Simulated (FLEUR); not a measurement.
# MnF₂: which moments are parallel?

MnF₂, tetragonal, space group P4₂/mnm (No. 136). Collinear spins, LDA+U in FLEUR. Arrows show the moments; their direction in space is only a way to draw them. Other atoms are drawn small. Thin lines mark a cell that repeats in the calculation.

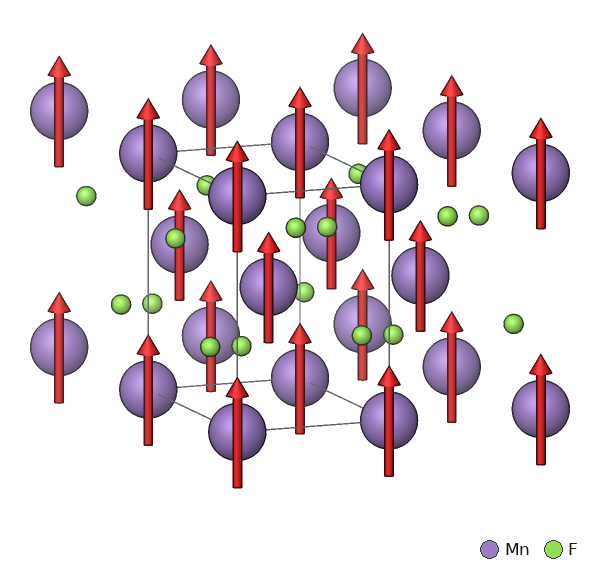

The Mn atoms carry 4.72 μB each, as FLEUR attributes them to the atoms. All Mn moments point the same way: the order is ferromagnetic. Whether this order is the lowest in energy takes runs of other orders to tell.

Measured cost: 42 s on 4 MPI ranks of Intel Xeon 6975P-C (Granite Rapids), shared host (FLEUR, SCF, LDA+U, LAPW, spin-polarised, MnF2, 6 atoms, k-mesh 6×6×6).
